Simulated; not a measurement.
# How the atoms of ZnCu₂SnS₄ vibrate

ZnCu₂SnS₄ in the tetragonal space group I4̄. Drawn are two of the zone-centre modes. The arrows give direction and relative size of each atom's displacement. Modes computed with PBEsol by linear response, at the computed lattice constants.

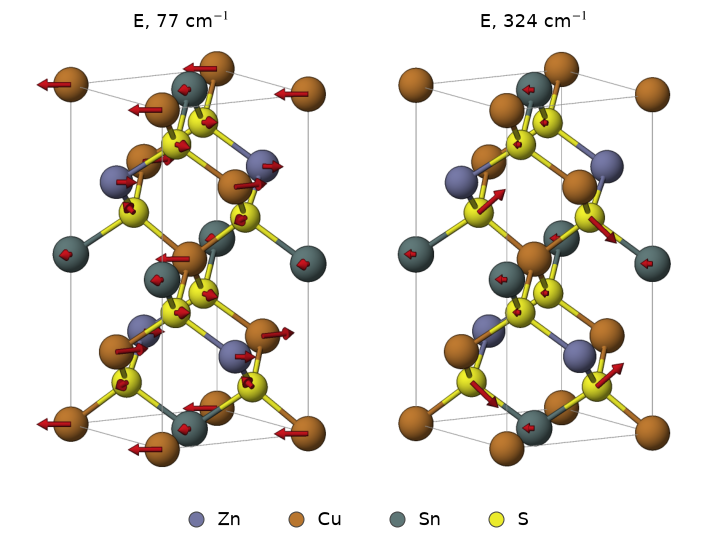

The E mode at 77 cm⁻¹ is twofold, so the motion can also point elsewhere; in it Cu has 61 % of the kinetic energy. The E mode at 324 cm⁻¹ is twofold, so the motion can also point elsewhere; in it S has 83 % of the kinetic energy.

The run (DFPT phonons, PBEsol, ZnCu2SnS4, 8 atoms, k-mesh 8×8×8, cutoff 420 eV) took 13 s on 1 × NVIDIA GB200 (shared by up to 2 runs) with 16 threads of Arm Neoverse V2, shared host.
